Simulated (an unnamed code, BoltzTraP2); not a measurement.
**Band extrema and thermoelectric coefficients of SrGaGeH**

Aim: where do the bands of SrGaGeH have their extrema, how heavy are electrons and holes, and what Seebeck coefficient follows?

Program: the unnamed code. Level of theory: DFT LDA, scalar-relativistic, plane waves, PAW. Results are calculated unless marked as measured.

### 1. The structure

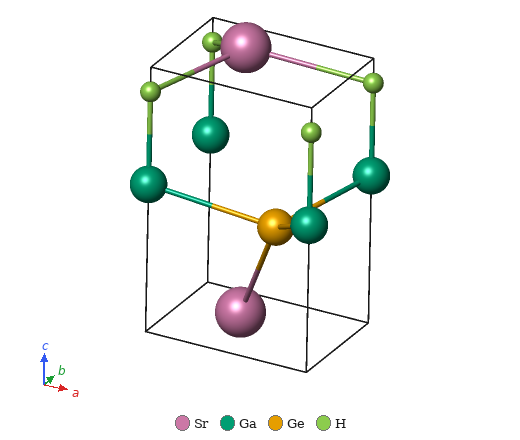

The cell as given, slightly off an axis (strontium pink, gallium teal, germanium orange, hydrogen green). Some periodic images of atoms are drawn too.

### 2. A first look on a coarse mesh

A cheap first run: it tells metal from semiconductor and sets the mesh and the occupations of what follows.

Input file input.yaml:

```yaml
crystal:
  lattice:
    - [4.2502, 0.0, 0.0]
    - [-2.1251, 3.680781, 0.0]
    - [0.0, 0.0, 5.0207]
  atoms:
    - { symbol: Sr, position: [0.333333, 0.666667, 0.0] }
    - { symbol: Ga, position: [0.0, 0.0, 0.5567] }
    - { symbol: Ge, position: [0.666667, 0.333333, 0.4352] }
    - { symbol: H, position: [0.0, 0.0, 0.9067] }
kpoints:
  mp_grid: { grid: [6, 6, 4] }
hamiltonian:
  xc: lda
scf:
  occupations: { method: gaussian, width: 0.1 }
output:
  forces: true
  stress: true
  eigenvalues: true
```

Command:

```
> dft run input.yaml --threads 2 --pin off --max-ram 5120MiB --backend cpu --events-out ev --progress --plain --runs-dir out
```

Numbers of over 12 decimals in the logs are rounded to 6 here.

The program printed:

```text
Warning: the atoms were moved onto the symmetric positions of the space group found under crystal.symmetry.tolerance 1.0e-5 (fractional; no operation is sought that the atoms, as they stand in a round, miss by more than twice it, and no atom is moved by as much as it), and the run uses the moved positions. Before a round's move an operation carried an atom to 4.25e-6 Å from where it should land, the largest such dist [...]
Engine: dft, aarch64-unknown-linux-gnu
Pseudopotentials: kind: paw
Pseudopotential: Sr, paw, valence charge 10, recommended cutoff 420 eV (normal), Sr.paw
Pseudopotential: Ga, paw, valence charge 13, recommended cutoff 420 eV (normal), Ga.paw
Pseudopotential: Ge, paw, valence charge 14, recommended cutoff 420 eV (normal), Ge.paw
Pseudopotential: H, paw, valence charge 1, recommended cutoff 420 eV (normal), H.paw
Functional definition: SPW92
  exchange = slater_x
  correlation = pw_c
Crystal: 4 atoms, lattice volume = 78.544 Å³
Basis set: ecut = 420 eV, 1511 PW (Γ)
Bands: 23, of which v1, the nominal top of the filled ones, is band 19 counted from 1 (18 counted from 0)
Symmetry: 6 space group operations
Space group: P3m1 (ITA 156), of the structure as read, at distance tolerance 4.3e-5 Å
k-points: 24 of 144 (time reversal used)
Non-local potential: Sr, projectors of the file, l = 0: 3, l = 1: 2, l = 2: 2
Non-local potential: Ga, projectors of the file, l = 0: 2, l = 1: 2, l = 2: 3, l = 3: 1
Non-local potential: Ge, projectors of the file, l = 0: 2, l = 1: 2, l = 2: 3, l = 3: 1
Non-local potential: H, projectors of the file, l = 0: 2, l = 1: 1
PAW form: soft (Blöchl's): semilocal exchange-correlation on the pseudo side does not see the compensation charge
PAW frozen core: Sr, regenerated for the run's functional, and the local potential with it (the file was generated under x = pbe(κ = 0.804, μ = 0.219515), c = pbe(β = 0.066725))
PAW frozen core: Ga, regenerated for the run's functional, and the local potential with it (the file was generated under x = pbe(κ = 0.804, μ = 0.219515), c = pbe(β = 0.066725))
PAW frozen core: Ge, regenerated for the run's functional, and the local potential with it (the file was generated under x = pbe(κ = 0.804, μ = 0.219515), c = pbe(β = 0.066725))
PAW one-centre angular grid: Sr, 110 points (default); XC on 64 Gauss nodes
PAW one-centre angular grid: Ga, 590 points (default); XC on 64 Gauss nodes
PAW one-centre angular grid: Ge, 590 points (default); XC on 64 Gauss nodes
PAW one-centre angular grid: H, 110 points (default); XC on 64 Gauss nodes
Initial density: superposition of atomic densities (neutral atoms: chi_scale 0, normalization atom), corrected by the library's trained network
Initial wavefunctions: pseudopotential atomic-orbital guess
Functional: x = slater, c = lda
SCF iter   1: F=—  HF=-11384.785381 eV  |F-HF|=—  |Δ(HF+E_count)|=         —  Δρ=7.31e-3  dr2=2.78e-2  ethr=1.77e-3  ⟨swp⟩=7.0  Hψ=2874  notcnv=0
preconditioner: auto → Kerker (q_TF=auto, 2.417 Å⁻¹)  [metal: Δε(μ)=0.070 eV  Ē_g=17.701 eV  σ=0.100 eV  W_gap=0.38  n_scr=20 (ndim 8)  ℏωp=25.1 eV  f_vac=0.000  D(μ)=0.14/eV (n_scr^D=0)]
SCF iter   2: F=—  HF=-11384.778745 eV  |F-HF|=—  |Δ(HF+E_count)|=   6.64e-3  Δρ=3.85e-3  dr2=8.89e-3  ethr=7.32e-5  ⟨swp⟩=1.7  Hψ=777  notcnv=0
preconditioner: auto → Resta (q_TF=auto, 2.417 Å⁻¹)  ε∞=3.0  [insulator: Δε(μ)=0.112 eV  Ē_g=17.713 eV  σ=0.100 eV  W_gap=0.57  n_scr=20 (ndim 8)  ℏωp=25.1 eV  f_vac=0.000  D(μ)=0.12/eV (n_scr^D=0)  ε∞_Penn≈3.0]
SCF iter   3: F=—  HF=-11384.776345 eV  |F-HF|=—  |Δ(HF+E_count)|=   2.40e-3  Δρ=5.83e-4  dr2=3.52e-4  ethr=2.34e-5  ⟨swp⟩=2.3  Hψ=763  notcnv=0
SCF iter   4: F=—  HF=-11384.776279 eV  |F-HF|=—  |Δ(HF+E_count)|=   6.64e-5  Δρ=2.07e-4  dr2=3.57e-5  ethr=9.26e-7  ⟨swp⟩=2.0  Hψ=857  notcnv=0
SCF iter   5: F=—  HF=-11384.776278 eV  |F-HF|=—  |Δ(HF+E_count)|=   7.41e-7  Δρ=1.53e-4  dr2=1.32e-5  ethr=9.40e-8  ⟨swp⟩=2.0  Hψ=985  notcnv=0
SCF iter   6: F=—  HF=-11384.776264 eV  |F-HF|=—  |Δ(HF+E_count)|=   1.42e-5  Δρ=3.29e-5  dr2=1.03e-6  ethr=3.46e-8  ⟨swp⟩=2.0  Hψ=793  notcnv=0
SCF iter   7: F=—  HF=-11384.776264 eV  |F-HF|=—  |Δ(HF+E_count)|=   4.44e-8  Δρ=1.79e-5  dr2=2.96e-7  ethr=2.70e-9  ⟨swp⟩=2.0  Hψ=1009  notcnv=0
SCF iter   8: F=-11384.776264 eV  HF=-11384.776264 eV  |F-HF|=1.64e-8  |Δ(HF+E_count)|=   2.19e-7  Δρ=4.29e-6  dr2=1.94e-8  ethr=2.63e-10  ⟨swp⟩=6.2  Hψ=2561  notcnv=0
SCF 1 converged in 8 iterations: F = -11384.776264 eV  dr2 = 1.94e-8
  greatest PAW one-centre occupation: 0.998 electrons in one spin orbital (limit 2), on the Ge atom at site 2 (counted from 0), in its partial waves of l = 2
SCF converged after 8 iterations
Free energy (F): -11384.776264 eV
Harris-Foulkes:  -11384.776264 eV  (|F-HF|=1.64e-8)
Internal energy: -11384.775849 eV  (E = F + TS)
E sigma→0 (E₀):  -11384.776056 eV
Entropy (-TS):   -0.000415 eV (-0.104 meV/atom)
Fermi energy:    8.290761 eV
--- Per-component energies (eV) ---
  E_band       = -297.242134
  E_kinetic    = 486.383539
  E_local      = -5361.853172  (includes V_loc(G=0)·N_el)
  E_nonlocal   = 1053.481684
  E_hartree    = 2297.539149
  E_xc         = -324.828236
  E_vxc        = -297.580970  (∫ρ·V_xc dr)
  E_paw        = -6450.308565  (= ΣΔE_a)
  E_vpaw       = -772.745652  (= ΣTr[D̂ρ^β])
  E_aug_tail   = -0.000969  (compensation charges beyond the density's cutoff)
  E_ewald      = -3089.120220
  E_core_change = 3.930942  (= ΣΔE_core)
  E_smearing   = -0.000415  (= −TS)
  E_closure    = 0.000000  (closes the sum)
  Σ components = -11384.776264   (vs F -11384.776264, Δ=0.00e0)
--- Forces (eV/Å), atoms counted from 1 ---
  atom   1  Sr     0.00000000    -0.00000000    -0.01413084
  atom   2  Ga    -0.00000000     0.00000000     0.03153025
  atom   3  Ge     0.00000000    -0.00000000     0.02999865
  atom   4  H     -0.00000000    -0.00000000    -0.04742492
  max |Σ_I F_I| component: 2.68e-5 eV/Å
--- Stress (GPa, compression-positive) ---
       -4.539837       0.000000      -0.000000
        0.000000      -4.539837      -0.000000
       -0.000000      -0.000000      -4.164048
  P = ⅓ Tr σ = -4.4146 GPa (-44.146 kbar)
--- Band table (eV; the first three rows and the last of 24) ---
  k-point 0: bands = [... 15 lower, 3.3389, 6.3160, 7.6003, 7.6003, 8.7561, 11.5257, 11.5257, 12.1445]
  k-point 1: bands = [... 15 lower, 2.5241, 7.1013, 7.8158, 7.8158, 8.9019, 10.5404, 10.5404, 11.5675]
  k-point 2: bands = [... 15 lower, 1.8339, 8.1098, 8.1098, 8.2046, 8.3731, 9.9636, 9.9636, 11.0124]
  k-point 23: bands = [... 15 lower, 1.0435, 4.1005, 5.1252, 6.8254, 10.3355, 11.9134, 12.2509, 12.9493]
```

Wall time 2.1 s (2 threads of Arm Neoverse V2, shared host); peak memory 0.37 GiB; 3.9 s of CPU time.

A gap read on the k-mesh alone can miss the band edges.

This step gave:

| Property | Result |
| --- | --- |
| free energy | -11384.7763 eV |
| energy at zero smearing | -11384.7761 eV |
| pressure | -4.415 GPa |
| energy per atom | -2846.1940 eV |
| volume per atom | 19.64 Å³ |
| VBM k | 0, 0, -0.5 |
| CBM k | 0, 0, -0.5 |
| gap on the ground-state mesh | 0.1685 eV |
| direct gap on the ground-state mesh | 0.1685 eV |

The cell starts stretched (-4.4 GPa), and the mesh shows a gap of 0.17 eV.

### 3. Relaxation, k-mesh 9×9×8, smearing width 0.01 eV

Band edges move by tens of meV for each per cent of volume, so cell and ions are relaxed before anything is read from the bands.

input.yaml, the sections that differ from step 2:

```yaml
kpoints:
  mp_grid: { grid: [9, 9, 8] }
scf:
  occupations: { method: gaussian, width: 0.01 }
output:
  forces: true
  stress: true
  eigenvalues: true
  write_density: true
  write_potential: true
  elf: true
  volumetric_format: npy
relax:
  adjacent_minimum: "off"
  f_tol: 0.005
  max_steps: 80
  cell: { stress_tol: 0.05 }
# crystal, hamiltonian: as in step 2
```

The program printed:

```text
[...]
Crystal: 4 atoms, lattice volume = 78.544 Å³
Basis set: ecut = 420 eV, 1511 PW (Γ)
Bands: 23, of which v1, the nominal top of the filled ones, is band 19 counted from 1 (18 counted from 0)
Symmetry: 6 space group operations
[...]
k-points: 81 of 648 (time reversal used)
[...]
SCF iter   1: F=—  HF=-11384.802618 eV  |F-HF|=—  |Δ(HF+E_count)|=         —  Δρ=7.36e-3  dr2=2.80e-2  ethr=1.77e-3  ⟨swp⟩=7.5  Hψ=10001  notcnv=0
[...]
SCF iter   7: F=-11384.793364 eV  HF=-11384.793364 eV  |F-HF|=5.00e-8  |Δ(HF+E_count)|=   7.06e-8  Δρ=5.62e-6  dr2=3.05e-8  ethr=2.63e-10  ⟨swp⟩=9.6  Hψ=14250  notcnv=0
SCF 1 converged in 7 iterations: F = -11384.793364 eV  dr2 = 3.05e-8
[...]
relax step   1: F+E_penalty+E_count = -11384.79336443 eV  Δ(F+E_penalty+E_count) = +0.000e0 eV  max|allowed force component| = 4.698e-2 eV/Å  Δτ_max = 0.0000 Å  P = -4.385 GPa  Ω = 78.544 Å³  (7 SCF iters, dr2 threshold 1.00e-7 eV, accepted)
Crystal: 4 atoms, lattice volume = 70.569 Å³
Basis set: ecut = 420 eV, 1347 PW (Γ)
[...]
iter 1 solved again at ethr=1.42e-4 eV; its pass at ethr=3.10e-3 eV (dr2=5.41e-2 eV) is discarded
[...]
SCF iter   7: F=-11384.874377 eV  HF=-11384.874377 eV  |F-HF|=5.74e-9  |Δ(HF+E_count)|=   2.86e-7  Δρ=8.55e-6  dr2=3.57e-8  ethr=1.05e-9  ⟨swp⟩=12.1  Hψ=16705  notcnv=0
SCF 2 converged in 7 iterations: F = -11384.874377 eV  dr2 = 3.57e-8
relax step   2: F+E_penalty+E_count = -11384.87437660 eV  Δ(F+E_penalty+E_count) = -8.101e-2 eV  max|allowed force component| = 4.075e-1 eV/Å  Δτ_max = 0.0785 Å  P = +0.864 GPa  Ω = 70.569 Å³  energy of the carried Pulay correction = +1.992e-3 eV  (7 SCF iters, dr2 threshold 4.00e-7 eV, accepted)
Crystal: 4 atoms, lattice volume = 71.491 Å³
Basis set: ecut = 420 eV, 1389 PW (Γ)
[...]
SCF iter   6: F=-11384.888476 eV  HF=-11384.888476 eV  |F-HF|=2.45e-7  |Δ(HF+E_count)|=   5.94e-7  Δρ=1.88e-5  dr2=2.10e-7  ethr=1.05e-9  ⟨swp⟩=13.0  Hψ=19707  notcnv=0
SCF 3 converged in 6 iterations: F = -11384.888476 eV  dr2 = 2.10e-7
relax step   3: F+E_penalty+E_count = -11384.88847588 eV  Δ(F+E_penalty+E_count) = -1.410e-2 eV  max|allowed force component| = 2.660e-1 eV/Å  Δτ_max = 0.0863 Å  P = -0.048 GPa  Ω = 71.491 Å³  energy of the carried Pulay correction = +1.751e-3 eV  (6 SCF iters, dr2 threshold 4.00e-7 eV, accepted)
[...]
relax step   4: F+E_penalty+E_count = -11384.89548350 eV  Δ(F+E_penalty+E_count) = -7.008e-3 eV  max|allowed force component| = 8.429e-2 eV/Å  Δτ_max = 0.0423 Å  P = -0.291 GPa  Ω = 71.740 Å³  energy of the carried Pulay correction = +1.687e-3 eV  (6 SCF iters, dr2 threshold 4.00e-7 eV, accepted)
[...]
relax step   5: F+E_penalty+E_count = -11384.89659068 eV  Δ(F+E_penalty+E_count) = -1.107e-3 eV  max|allowed force component| = 1.324e-2 eV/Å  Δτ_max = 0.0156 Å  P = +0.004 GPa  Ω = 71.270 Å³  energy of the carried Pulay correction = +1.809e-3 eV  (5 SCF iters, dr2 threshold 4.00e-7 eV, accepted)
[...]
relax step   6: F+E_penalty+E_count = -11384.89688437 eV  Δ(F+E_penalty+E_count) = -2.937e-4 eV  max|allowed force component| = 1.050e-2 eV/Å  Δτ_max = 0.0045 Å  P = +0.002 GPa  Ω = 71.375 Å³  energy of the carried Pulay correction = +1.781e-3 eV  (4 SCF iters, dr2 threshold 1.69e-7 eV, accepted)
[...]
relax step   7: F+E_penalty+E_count = -11384.89693415 eV  Δ(F+E_penalty+E_count) = -4.978e-5 eV  max|allowed force component| = 2.423e-3 eV/Å  Δτ_max = 0.0026 Å  P = +0.002 GPa  Ω = 71.426 Å³  energy of the carried Pulay correction = +1.768e-3 eV  (5 SCF iters, dr2 threshold 2.51e-8 eV, accepted)
[...]
SCF iter   6: F=-11384.895343 eV  HF=-11384.895343 eV  |F-HF|=3.64e-12  |Δ(HF+E_count)|=   1.05e-9  Δρ=3.04e-7  dr2=1.42e-11  ethr=1.00e-12  ⟨swp⟩=5.3  Hψ=11574  notcnv=0
SCF 8 converged in 6 iterations: F = -11384.895343 eV  dr2 = 1.42e-11
relax step   8: F+E_penalty+E_count = -11384.89534330 eV  Δ(F+E_penalty+E_count) = +1.591e-3 eV  max|allowed force component| = 1.981e-3 eV/Å  Δτ_max = 0.0000 Å  P = -0.006 GPa  Ω = 71.426 Å³  stress off target by 7.33e-3 GPa  SCF on the basis re-selected at this cell (its energy is not comparable with the rows above)  (6 SCF iters)
basis re-selected at this cell: Δ(F+E_penalty+E_count) = +1.591e-3 eV, ΔP = -0.007 GPa vs the last step (what re-selecting the basis moved, of the pressure what is left beyond the Pulay correction that the steps carried, after the strain that the cell walked since its last selection, with what the two solves' SCF thresholds leave and, on support functions, any second-order correction that the steps lacked; it is no measure of the basis error at this ecutwfc). The dense FFT grid was sized anew with the basis: this SCF ran on 30×30×32 points, the steps before it on 30×30×36, so part of this shift can come from that change (see relax.cell in the input reference). [rest of the remark cut]
SCF converged after 6 iterations
Free energy (F): -11384.895343 eV
[...]
Internal energy: -11384.895343 eV  (E = F + TS)
E sigma→0 (E₀):  -11384.895343 eV
Fermi energy:    9.550847 eV
[...]
--- Forces (eV/Å), atoms counted from 1 ---
  atom   1  Sr    -0.00000000     0.00000000    -0.00059931
  atom   2  Ga     0.00000000    -0.00000000    -0.00197812
  atom   3  Ge    -0.00000000     0.00000000     0.00139422
  atom   4  H      0.00000000     0.00000000     0.00119363
  max |Σ_I F_I| component: 1.04e-5 eV/Å
--- Stress (GPa, compression-positive) ---
       -0.007332       0.000000      -0.000000
        0.000000      -0.007332      -0.000000
       -0.000000      -0.000000      -0.002770
  P = ⅓ Tr σ = -0.0058 GPa (-0.058 kbar)
--- Band table (eV; the first three rows and the last of 81) ---
  k-point 0: bands = [... 15 lower, 4.4716, 7.4577, 8.4965, 8.4965, 9.9897, 12.7192, 12.7192, 13.5517]
  k-point 1: bands = [... 15 lower, 4.1542, 7.7311, 8.5652, 8.5652, 10.0837, 12.2305, 12.2305, 13.4738]
  k-point 2: bands = [... 15 lower, 3.5013, 8.3024, 8.7540, 8.7540, 10.2552, 11.6002, 11.6002, 12.8381]
  k-point 80: bands = [... 15 lower, 1.8900, 4.9574, 6.0147, 7.8204, 11.7459, 13.3559, 13.7488, 14.3289]
--- Relaxed structure (7 steps of the walk, 7 accepted, 1 SCFs on fresh bases) ---
  F+E_penalty+E_count = -11384.89534330 eV   max|allowed force component| = 1.981e-3 eV/Å   (the final SCF, on the basis selected at the relaxed cell)
  cell:  # Å, volume = 71.4262 Å³
    - [4.152847, 0, -3.835469649906499e-17]
    - [-2.076423, 3.596471, 1.91773482495325e-17]
    - [-4.530785120471161e-17, 0, 4.782279]
  atoms:
    - { symbol: Sr, position: [0.333333, 0.666667, -0.00388553] }
    - { symbol: Ga, position: [-4.872453461360756e-19, 0, 0.553483] }
    - { symbol: Ge, position: [0.666667, 0.333333, 0.433927] }
    - { symbol: H, position: [1.2683972521269773e-18, 0, 0.915076] }
```

Run time: 66 s. Hardware: 2 threads; peak memory 0.48 GiB; 2.2 min of CPU time.

Step by step:

| step | energy less that of the first step (eV) | largest force component (eV/Å) | pressure (GPa) | volume (Å³) |
| --- | --- | --- | --- | --- |
| 1 | 0.0000 | 0.0470 | -4.39 | 78.54 |
| 2 | -0.0810 | 0.4075 | 0.86 | 70.57 |
| 3 | -0.0951 | 0.2660 | -0.05 | 71.49 |
| 4 | -0.1021 | 0.0843 | -0.29 | 71.74 |
| 5 | -0.1032 | 0.0132 | 0.00 | 71.27 |
| 6 | -0.1035 | 0.0105 | 0.00 | 71.38 |
| 7 | -0.1036 | 0.0024 | 0.00 | 71.43 |
| 8* | -0.1020 | 0.0020 | -0.01 | 71.43 |

Relaxation steps marked * repeat the geometry before them on a plane-wave basis chosen anew for their cell, so energy and pressure can jump there.

The run keeps the 6 symmetry operations that it works with, so distortions that break them were not tested.

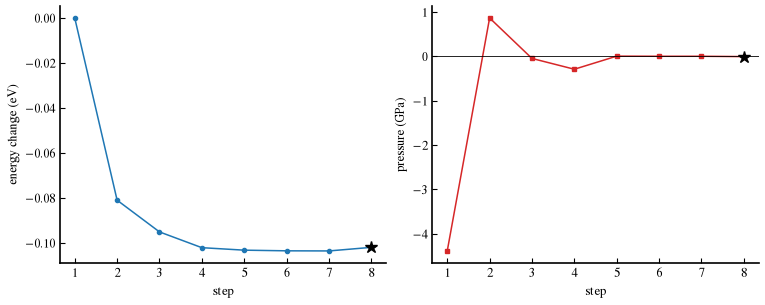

Energy and pressure along the relaxation. Stars mark steps on a basis chosen anew.

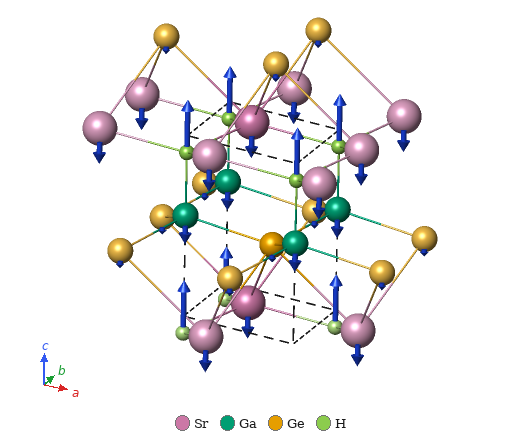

Displacements in the relaxation, exaggerated, measured against the changing cell; the longest in the cell stands for 0.04 Å. Some periodic images of atoms are drawn too.

| conventional cell, symmetrised | before | after | change |
| --- | --- | --- | --- |
| a (Å) | 4.250 | 4.153 | -2.3 % |
| b (Å) | 4.250 | 4.153 | -2.3 % |
| c (Å) | 5.021 | 4.782 | -4.7 % |
| volume (Å³/atom) | 19.64 | 17.86 | -9.1 % |

The atoms that moved most (Å, as changes of fractional coordinates times the final cell):

| atom | dx | dy | dz | length |
| --- | --- | --- | --- | --- |
| H4 | 0.000 | 0.000 | 0.040 | 0.040 |
| Sr1 | 0.000 | 0.000 | -0.019 | 0.019 |
| Ga2 | 0.000 | 0.000 | -0.015 | 0.015 |
| Ge3 | 0.000 | 0.000 | -0.006 | 0.006 |

The relaxed structure:

```xyz
4
Lattice="4.1528 0.0000 0.0000 -2.0764 3.5965 0.0000 0.0000 0.0000 4.7823" Properties=species:S:1:pos:R:3 pbc="T T T"
Sr    0.0000    2.3976   -0.0186
Ga    0.0000    0.0000    2.6469
Ge    2.0764    1.1988    2.0752
H     0.0000    0.0000    4.3761
```

This step gave:

* free energy: -11384.8953 eV
* pressure: -0.005812 GPa
* energy per atom: -2846.2238 eV
* volume per atom: 17.86 Å³
* CBM k: 0, 0.4444, -0.125
* gap on the ground-state mesh: 0.3479 eV
* direct gap on the ground-state mesh: 0.4612 eV

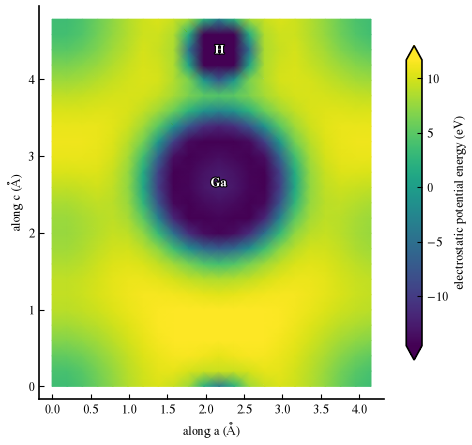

Electrostatic potential energy in the ac plane at fractional y = 0.000, with atoms of Ga and H within 0.2 Å of it. With pseudopotentials it is smooth inside the atoms' cores, unlike the true potential. The map starts off the cell's origin, so that atoms lie inside it.

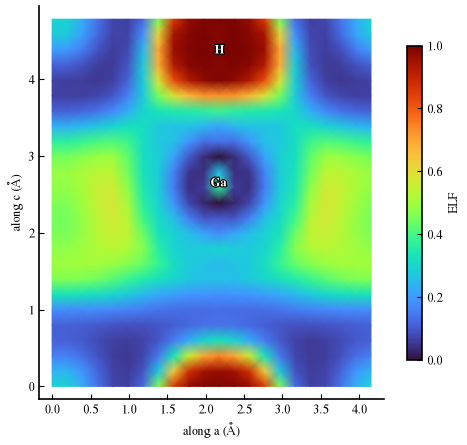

ELF in the ac plane at fractional y = 0.000, with atoms of Ga and H within 0.2 Å of it. It is the smooth field of the valence electrons, not physical close to the nuclei. The map starts off the cell's origin, so that atoms lie inside it.

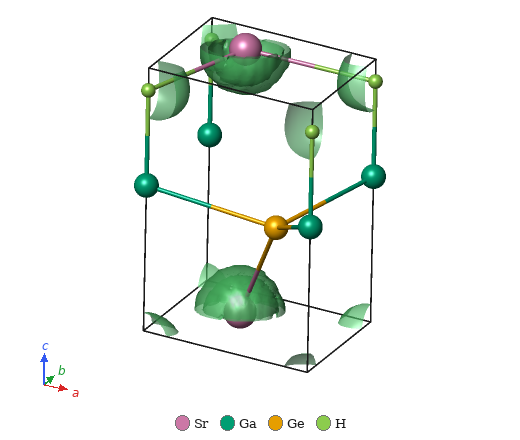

Surface of ELF = 0.85.

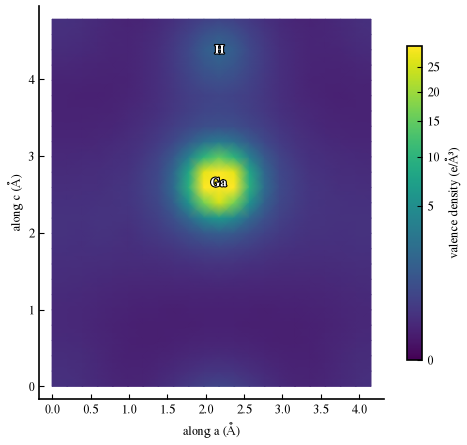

Valence density in the ac plane at fractional y = 0.000, with atoms of Ga and H within 0.2 Å of it. It is the smooth field of the valence electrons, not physical close to the nuclei. The map starts off the cell's origin, so that atoms lie inside it. The colour scale is stretched toward low values.

The cell shrank by 9.1 % in volume. From the first step to the last the energy fell by 0.102 eV, across changes of basis, and the largest move was 0.040 Å (H4).

[end of part 1 of 3]

[Launcher and loader lines and one remark on files are left out of these logs.]

[Logs are printed without paths, hosts, clocks, repeated set-up lines and the standing remarks that a program may print on its own settings, such as how far it seeks lower states.]

[Hosts, paths, dates, database ids (printed as entryN), source tags and the programs' standing remarks are cut or masked in the printed files.]
